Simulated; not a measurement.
# Tc of Te2Pt (P-3m1) from its phonons, part 3 of 3

Each step names its level of theory.

So far, coupling constant λ: step 2 (electron–phonon run: the database cell, unrelaxed, PBE) 0.311; step 3 (coupling and resistivity: PseudoDojo files, PBE PseudoDojo norm-conserving) 0.347. Also log mean phonon energy ħω_log (meV): step 2 11.6; step 3 11.0.

### 4. Electron–phonon run: finite displacements

Finite displacements in a supercell are the other road to force constants and couplings; here with the base functional.

This step: DFT PBE, scalar-relativistic, plane waves, PAW.

The input, input.yaml:

```yaml
crystal:
  lattice:
    - [4.0917174066, 0.0, 0.0]
    - [-2.0458587033, 3.5435312193, 0.0]
    - [0.0, 0.0, 5.353422181]
  atoms:
    - { symbol: Te, position: [0.3333333333, 0.6666666667, 0.2542407865] }
    - { symbol: Te, position: [0.6666666667, 0.3333333333, 0.7457592135] }
    - { symbol: Pt, position: [0.0, 0.0, 0.0] }
kpoints:
  mp_grid: { grid: [6, 6, 4] }
hamiltonian:
  xc: pbe
scf:
  occupations: { method: methfessel_paxton, width: 0.2 }
output:
  eigenvalues: true
phonons:
  method: fd
  supercell: [3, 3, 2]
  temperatures: { t_max: 1000, t_step: 50 }
  qpath:
    path:
      - [[0.0, 0.0, 0.0], [0.5, 0.0, 0.0], [0.33333333, 0.33333333, 0.0], [0.0, 0.0, 0.0], [0.0, 0.0, 0.5], [0.5, 0.0, 0.5], [0.33333333, 0.33333333, 0.5], [0.0, 0.0, 0.5]]
      - [[0.5, 0.0, 0.5], [0.5, 0.0, 0.0]]
      - [[0.33333333, 0.33333333, 0.5], [0.33333333, 0.33333333, 0.0]]
    npoints: 10
  electrical_resistivity:
    mesh: [12, 12, 8]
    temperatures: [20.0, 50.0, 80.0, 100.0, 150.0, 200.0, 273.0, 300.0, 400.0, 500.0, 600.0, 800.0]
  superconductivity: { mesh: [12, 12, 8], eliashberg_equations: false }
```

Command:

```console
$ dft run input.yaml --threads 8 --pin off --max-ram 16384MiB --backend cpu --events-out ev --progress --plain --runs-dir out
```

Numbers of over 12 decimals in the logs are rounded to 6 here.

Log:

```text
[...]
Crystal: 54 atoms, lattice volume = 1397.159 Å³
Basis set: ecut = 420 eV, 27281 PW (Γ), exchange–correlation on 180×180×144 points (8 copies of the dense FFT grid, shifted against one another)
Bands: 540, of which v1, the nominal top of the filled ones, is band 450 counted from 1 (449 counted from 0)
Symmetry: 216 space group operations
k-points: 4 of 8
[...]
SCF iter   1: F=—  HF=-476713.791296 eV  |F-HF|=—  |Δ(HF+E_count)|=         —  Δρ=5.54e-8  dr2=3.27e-11  ethr=1.00e-12  ⟨swp⟩=3.0  Hψ=5427  notcnv=0
[...]
SCF iter   2: F=-476713.791296 eV  HF=-476713.791296 eV  |F-HF|=1.16e-10  |Δ(HF+E_count)|=  1.16e-10  S|Δr|=    0.00e0  Δρ=1.94e-8  dr2=4.12e-12  ethr=1.00e-12  ⟨swp⟩=3.8  Hψ=5748  notcnv=0
SCF 1 converged in 2 iterations: F = -476713.791296 eV  dr2 = 4.12e-12
[...]
Crystal: 3 atoms, lattice volume = 77.620 Å³
Basis set: ecut = 420 eV, 1553 PW (Γ), exchange–correlation on 60×60×72 points (8 copies of the dense FFT grid, shifted against one another)
Bands: 30, of which v1, the nominal top of the filled ones, is band 25 counted from 1 (24 counted from 0)
Symmetry: 12 space group operations
k-points: 24 of 144
[...]
SCF iter   2: F=-26484.099516 eV  HF=-26484.099516 eV  |F-HF|=6.55e-10  |Δ(HF+E_count)|=   2.18e-5  S|Δr|=    0.00e0  Δρ=8.55e-7  dr2=7.81e-10  ethr=1.00e-12  ⟨swp⟩=8.3  Hψ=3402  notcnv=0
SCF 2 converged in 2 iterations: F = -26484.099516 eV  dr2 = 7.81e-10
[...]
Symmetry: 2 space group operations
k-points: 6 of 8
[...]
SCF iter   8: F=-476713.791261 eV  HF=-476713.791261 eV  |F-HF|=1.75e-10  |Δ(HF+E_count)|=  5.82e-11  S|Δr|=    0.00e0  Δρ=1.11e-8  dr2=2.07e-12  ethr=1.00e-12  ⟨swp⟩=5.5  Hψ=12353  notcnv=0
SCF 3 converged in 8 iterations: F = -476713.791261 eV  dr2 = 2.07e-12
[...]
SCF iter   8: F=-476713.791276 eV  HF=-476713.791276 eV  |F-HF|=1.16e-10  |Δ(HF+E_count)|=  1.16e-10  S|Δr|=    0.00e0  Δρ=6.71e-9  dr2=6.65e-13  ethr=1.00e-12  ⟨swp⟩=5.0  Hψ=12078  notcnv=0
SCF 4 converged in 8 iterations: F = -476713.791276 eV  dr2 = 6.65e-13
[...]
SCF iter   6: F=-476713.791273 eV  HF=-476713.791273 eV  |F-HF|=5.82e-11  |Δ(HF+E_count)|=  5.82e-11  S|Δr|=    0.00e0  Δρ=7.02e-9  dr2=1.02e-12  ethr=1.00e-12  ⟨swp⟩=6.0  Hψ=12128  notcnv=0
SCF 5 converged in 6 iterations: F = -476713.791273 eV  dr2 = 1.02e-12
[...]
SCF iter   1: F=—  HF=-26484.099526 eV  |F-HF|=—  |Δ(HF+E_count)|=         —  Δρ=2.77e-3  dr2=5.34e-3  ethr=1.77e-3  ⟨swp⟩=6.0  Hψ=2996  notcnv=0
[...]
SCF iter   8: F=-26484.099516 eV  HF=-26484.099516 eV  |F-HF|=1.46e-11  |Δ(HF+E_count)|=   1.34e-9  S|Δr|=    0.00e0  Δρ=2.28e-7  dr2=4.61e-11  ethr=1.00e-12  ⟨swp⟩=1.7  Hψ=2159  notcnv=0
SCF 6 converged in 8 iterations: F = -26484.099516 eV  dr2 = 4.61e-11
[...]
SCF converged after 2 iterations
[...]
Free energy (F): -476713.791296 eV
[...]
Internal energy: -476713.856752 eV  (E = F + TS)
E sigma→0 (E₀):  -476713.807660 eV
Entropy (-TS):   0.065457 eV (1.212 meV/atom)
Fermi energy:    12.741202 eV
Step filling:    the computed levels leave a gap of 0.0000 eV = 0.0 smearing widths at the electron count; against every level under it full and every level over it empty, smearing changes F+E_penalty+E_count by +9.617 meV and its σ→0 estimate by -6.747 meV
[...]
--- Forces (eV/Å), atoms counted from 1 ---
  atom   1  Te     0.00000000    -0.00000000     0.00108482
  atom   2  Te     0.00000000     0.00000000    -0.00108482
  atom   3  Pt     0.00000000    -0.00000000     0.00000000
  atom   4  Te     0.00000000    -0.00000000     0.00108482
  atom   5  Te     0.00000000     0.00000000    -0.00108482
  atom   6  Pt    -0.00000000     0.00000000     0.00000000
  atom   7  Te     0.00000000    -0.00000000     0.00108482
  atom   8  Te     0.00000000     0.00000000    -0.00108482
  atom   9  Pt     0.00000000    -0.00000000     0.00000000
  atom  10  Te    -0.00000000    -0.00000000     0.00108482
  atom  11  Te     0.00000000     0.00000000    -0.00108482
  atom  12  Pt     0.00000000     0.00000000    -0.00000000
  atom  13  Te     0.00000000    -0.00000000     0.00108482
  atom  14  Te    -0.00000000     0.00000000    -0.00108482
  atom  15  Pt    -0.00000000     0.00000000     0.00000000
  atom  16  Te    -0.00000000    -0.00000000     0.00108482
  atom  17  Te    -0.00000000     0.00000000    -0.00108482
  atom  18  Pt    -0.00000000     0.00000000     0.00000000
  atom  19  Te    -0.00000000    -0.00000000     0.00108482
  atom  20  Te    -0.00000000     0.00000000    -0.00108482
  atom  21  Pt     0.00000000    -0.00000000    -0.00000000
  atom  22  Te    -0.00000000    -0.00000000     0.00108482
  atom  23  Te    -0.00000000     0.00000000    -0.00108482
  atom  24  Pt     0.00000000     0.00000000    -0.00000000
  atom  25  Te    -0.00000000    -0.00000000     0.00108482
  atom  26  Te    -0.00000000     0.00000000    -0.00108482
  atom  27  Pt    -0.00000000    -0.00000000     0.00000000
  atom  28  Te    -0.00000000    -0.00000000     0.00108482
  atom  29  Te    -0.00000000     0.00000000    -0.00108482
  atom  30  Pt     0.00000000     0.00000000     0.00000000
  atom  31  Te     0.00000000    -0.00000000     0.00108482
  atom  32  Te    -0.00000000     0.00000000    -0.00108482
  atom  33  Pt     0.00000000    -0.00000000    -0.00000000
  atom  34  Te     0.00000000    -0.00000000     0.00108482
  atom  35  Te    -0.00000000     0.00000000    -0.00108482
  atom  36  Pt     0.00000000    -0.00000000     0.00000000
  atom  37  Te    -0.00000000    -0.00000000     0.00108482
  atom  38  Te    -0.00000000     0.00000000    -0.00108482
  atom  39  Pt     0.00000000     0.00000000    -0.00000000
  atom  40  Te    -0.00000000    -0.00000000     0.00108482
  atom  41  Te     0.00000000     0.00000000    -0.00108482
  atom  42  Pt     0.00000000     0.00000000    -0.00000000
  atom  43  Te     0.00000000    -0.00000000     0.00108482
  atom  44  Te     0.00000000     0.00000000    -0.00108482
  atom  45  Pt    -0.00000000     0.00000000     0.00000000
  atom  46  Te    -0.00000000    -0.00000000     0.00108482
  atom  47  Te     0.00000000     0.00000000    -0.00108482
  atom  48  Pt     0.00000000     0.00000000     0.00000000
  atom  49  Te    -0.00000000    -0.00000000     0.00108482
  atom  50  Te    -0.00000000     0.00000000    -0.00108482
  atom  51  Pt    -0.00000000     0.00000000    -0.00000000
  atom  52  Te    -0.00000000    -0.00000000     0.00108482
  atom  53  Te     0.00000000     0.00000000    -0.00108482
  atom  54  Pt    -0.00000000     0.00000000    -0.00000000
  max |Σ_I F_I| component: 2.60e-18 eV/Å
--- Band table (eV) ---
  k-point 0: bands = [... 446 lower, 12.0322, 12.2311, 12.2311, 12.5211, 12.5211, 12.5211, 12.5211, 13.3274, ... 86 higher]
  k-point 1: bands = [... 446 lower, 12.2298, 12.2298, 12.6963, 12.6963, 12.7017, 12.7017, 12.7017, 12.7017, ... 86 higher]
  k-point 2: bands = [... 446 lower, 12.5038, 12.5038, 12.6163, 12.6163, 12.8864, 12.8864, 12.8864, 12.8864, ... 86 higher]
  k-point 3: bands = [... 446 lower, 12.0395, 12.0395, 12.9528, 12.9528, 12.9528, 12.9528, 13.1357, 13.1357, ... 86 higher]
--- Phonons: 3 displaced members + reference (amplitude 0.0025 Å, Σ member SCF iterations 22) ---
  symmetry images taken by strict's conditions (phonons.symmetry_images: auto; settled by the scattering of the electrons by the phonons, which is asked for)
  ASR residual: 4.799e-4 → 0.000e0 eV/Å²; symmetrization residual: 1.372e-5 eV/Å²
  largest component of a force at the reference: 1.1e-3 eV/Å
  ASR residual per site (eV/Å²): 3.73e-5 3.73e-5 4.80e-4
  Γ frequencies (cm⁻¹): 0.00 0.00 0.00 97.27 97.27 149.90 159.25 161.94 161.94
[...]
--- Electrical resistivity: potentials and phonons of a 3×3×2 supercell ---
[...]
at the Fermi level of each mesh (of a tensor a third of its trace):
[...]
12×12×8                     0.6316              4.2387    0.3473    0.3656          11.005
          6×6×4                     0.4556              4.0384    0.2585    0.2770          10.698
  resistivity on the deck's mesh, µΩ·cm:
[...]
20.00     1.5191e-1              no     1.5017e-1     1.5017e-1     1.5540e-1       2.2739e-1         1.5983e-1
     50.00      1.9355e0              no      1.9018e0      1.9018e0      2.0030e0        2.2367e0          1.9148e0
     80.00      4.6826e0              no      4.5702e0      4.5702e0      4.9075e0        4.9866e0          4.5770e0
    100.00      6.5278e0              no      6.3579e0      6.3579e0      6.8676e0        6.8191e0          6.3642e0
    150.00      1.0899e1              no      1.0594e1      1.0594e1      1.1511e1        1.1240e1          1.0604e1
    200.00      1.5030e1              no      1.4596e1      1.4596e1      1.5897e1        1.5504e1          1.4616e1
    273.00      2.0830e1              no      2.0209e1      2.0209e1      2.2073e1        2.1597e1          2.0254e1
    300.00      2.2932e1              no      2.2238e1      2.2238e1      2.4319e1        2.3830e1          2.2298e1
    400.00      3.0553e1              no      2.9570e1      2.9570e1      3.2518e1        3.2047e1          2.9718e1
    500.00      3.7958e1              no      3.6645e1      3.6645e1      4.0583e1        4.0206e1          3.6935e1
    600.00      4.5136e1              no      4.3446e1      4.3446e1      4.8518e1        4.8296e1          4.3941e1
    800.00      5.8762e1              no      5.6176e1      5.6176e1      6.3933e1        6.4188e1          5.7268e1
[...]
vibrations of 18 cells: unjudged by the run; compare a larger repeat
[...]
--- Superconductivity: potentials and phonons of a 3×3×2 supercell ---
[...]
mesh         λ    ħω_log (meV)  μ* declared at (meV)
        12×12×8    0.3473          11.005               12.960
          6×6×4    0.2585          10.698               12.907
  λ by the species' shares of the modes' patterns: Te 0.2424, Pt 0.1049
[...]
0.08      0.393         0.398             -             -             -             -              -
      0.10      0.215         0.218             -             -             -             -              -
      0.12      0.102         0.103             -             -             -             -              -
      0.13      0.065         0.066             -             -             -             -              -
      0.14      0.039         0.040             -             -             -             -              -
      0.16      0.011         0.011             -             -             -             -              -
      0.20      0.000         0.000             -             -             -             -              -
[...]
vibrations of 18 cells: unjudged by the run; compare a larger repeat
[...]
```

Elapsed: 8.3 min, on 8 threads of Arm Neoverse V1, shared host; peak memory 12 GiB; 65 min of CPU time.

This step gave:

```yaml
volume_per_atom: 25.87 Å³
zero_point_energy: 0.06483 eV/cell
highest_frequency_solved_or_plainly_interpolated: 165.2 cm⁻¹
resistivity_at_300_k: 22.93 μΩ cm, mean of the axes
coupling_constant_lambda: 0.3473
density_of_states_at_the_fermi_level: 0.6316 states/eV a spin and cell
log_mean_phonon_energy_omega_log: 11 meV
transport_coupling_constant_lambda_tr: 0.3689, 0.3689, 0.3592 (xx, yy, zz)
drude_plasma_energy: 4.307, 4.307, 4.098 eV (xx, yy, zz)
resistivity_times_mean_free_path: 18.86, 18.86, 20.34 × 10⁻¹⁶ Ω m² (xx, yy, zz)
second_moment_phonon_energy_omega: 12.96 meV
```

An empty cell: under 1 mK by a formula, or no transition down to the floor of the Eliashberg search. Transition temperatures:

| μ* | McMillan Tc (K) | Allen–Dynes Tc (K) |
| --- | --- | --- |
| 0.08 | 0.393 | 0.398 |
| 0.1 | 0.215 | 0.218 |
| 0.12 | 0.102 | 0.103 |
| 0.13 | 0.065 | 0.0658 |
| 0.14 | 0.0392 | 0.0396 |
| 0.16 | 0.0111 | 0.0112 |
| 0.2 | - | - |

The Eliashberg function α²F has structure finer than the step of the table below, so its rows give means over 1 meV, whole bins alone (the curve runs from 0.08 to 20.4 meV). Peaks (meV: height): α²F 13.4: 0.449, 15.0: 0.241, 17.5: 0.365, 18.7: 0.373, 19.8: 0.282; α²F tr 11.9: 0.273, 13.4: 0.429, 15.0: 0.230, 17.5: 0.41, 18.7: 0.425, 19.8: 0.337.

Eliashberg function α²F against phonon energy; means over each step:

| phonon energy (meV) | α²F | α²F tr |
| --- | --- | --- |
| 1 | 2.5e-4 | 2.5e-4 |
| 2 | 0.00274 | 0.00277 |
| 3 | 0.00790 | 0.00840 |
| 4 | 0.0229 | 0.0269 |
| 5 | 0.0353 | 0.0418 |
| 6 | 0.0420 | 0.0464 |
| 7 | 0.0557 | 0.0593 |
| 8 | 0.0889 | 0.0912 |
| 9 | 0.0956 | 0.0981 |
| 10 | 0.0757 | 0.0705 |
| 11 | 0.0971 | 0.0914 |
| 12 | 0.183 | 0.204 |
| 13 | 0.288 | 0.265 |
| 14 | 0.260 | 0.267 |
| 15 | 0.154 | 0.154 |
| 16 | 0.00350 | 0.00329 |
| 17 | 0.0953 | 0.105 |
| 18 | 0.191 | 0.214 |
| 19 | 0.250 | 0.279 |

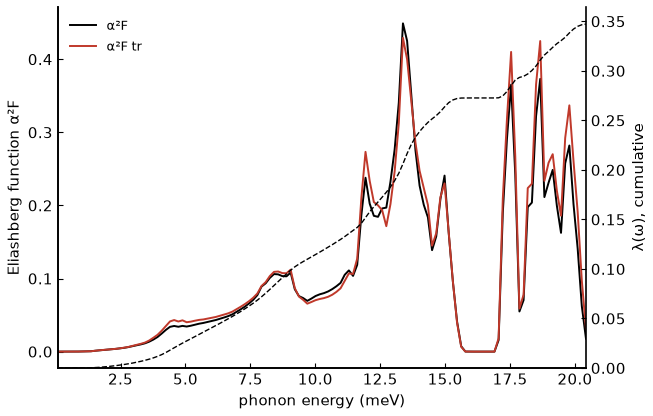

Eliashberg function α²F, plotted against phonon energy. The dashed line is the running λ.

The Eliashberg function α²F has structure finer than the step of the table below, so its rows give means over 1 meV, whole bins alone (the curve runs from 0.08 to 20.4 meV). Peaks (meV: height): α²F 13.4: 0.449, 15.0: 0.241, 17.5: 0.365, 18.7: 0.373, 19.8: 0.282; Te 13.4: 0.398, 15.0: 0.221, 17.5: 0.322, 18.7: 0.195, 19.8: 0.139; Pt 9.1: 0.0513, 13.4: 0.0513, 17.4: 0.0441, 18.7: 0.178, 19.8: 0.143.

The Eliashberg function α²F by phonon energy; means over each step:

| phonon energy (meV) | α²F | Te | Pt |
| --- | --- | --- | --- |
| 1 | 2.5e-4 | 1.6e-4 | 9.6e-5 |
| 2 | 0.00274 | 0.00156 | 0.00118 |
| 3 | 0.00790 | 0.00451 | 0.00339 |
| 4 | 0.0229 | 0.0131 | 0.00983 |
| 5 | 0.0353 | 0.0202 | 0.0151 |
| 6 | 0.0420 | 0.0239 | 0.0181 |
| 7 | 0.0557 | 0.0313 | 0.0244 |
| 8 | 0.0889 | 0.0486 | 0.0404 |
| 9 | 0.0956 | 0.0511 | 0.0445 |
| 10 | 0.0757 | 0.0437 | 0.0321 |
| 11 | 0.0971 | 0.0639 | 0.0332 |
| 12 | 0.183 | 0.154 | 0.0295 |
| 13 | 0.288 | 0.257 | 0.0311 |
| 14 | 0.260 | 0.224 | 0.0357 |
| 15 | 0.154 | 0.136 | 0.0173 |
| 16 | 0.00350 | 0.00318 | 3.2e-4 |
| 17 | 0.0953 | 0.0810 | 0.0143 |
| 18 | 0.191 | 0.137 | 0.0540 |
| 19 | 0.250 | 0.134 | 0.115 |

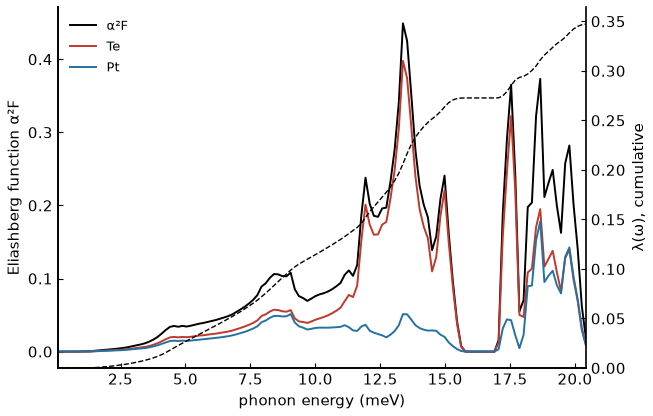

Eliashberg function α²F against phonon energy. The dashed line is the running λ.

### 5. Summary of results

* meshes: supercell 3×3×2, k 6×6×4, scattering 12×12×8
* coupling constant λ: 0.347
* log mean phonon energy ħω_log: 11 meV
* Allen–Dynes Tc at μ* = 0.1: 0.218 K
* Allen–Dynes Tc at μ* = 0.13: 0.0658 K

**Reading.** In the last run (PBE, finite displacements, supercell 3×3×2, k 6×6×4, scattering 12×12×8), with λ = 0.35 and ħω_log = 11 meV, Tc at μ* = 0.13 is 0.065 K by McMillan's formula and 0.066 K by Allen and Dynes's. Raising μ* from 0.10 to 0.16 lowers the Allen–Dynes value from 0.22 to 0.011 K. By the run's own test λ is not converged in the fine mesh: it moves by 26 % between the two finest. The run's transport test calls it not converged in the mesh; ρ(300 K) moves by 45 % in the component that moves most. These meshes are coarse. Over the runs, λ takes the values 0.311, 0.347 and 0.347, in the order shown. No spin–orbit coupling, which matters for Pt. μ* is a typed number, phonons are harmonic, and spin fluctuations are left out; at μ* = 0.13 McMillan's formula turns 1 % in λ into about 11 % in Tc.

[Logs are printed without paths, hosts, clocks, repeated set-up lines and the standing remarks that a program may print on its own settings, such as how far it seeks lower states.]

[Hosts, paths, dates, database ids (printed as entryN), source tags and the programs' standing remarks are cut or masked in the printed files.]
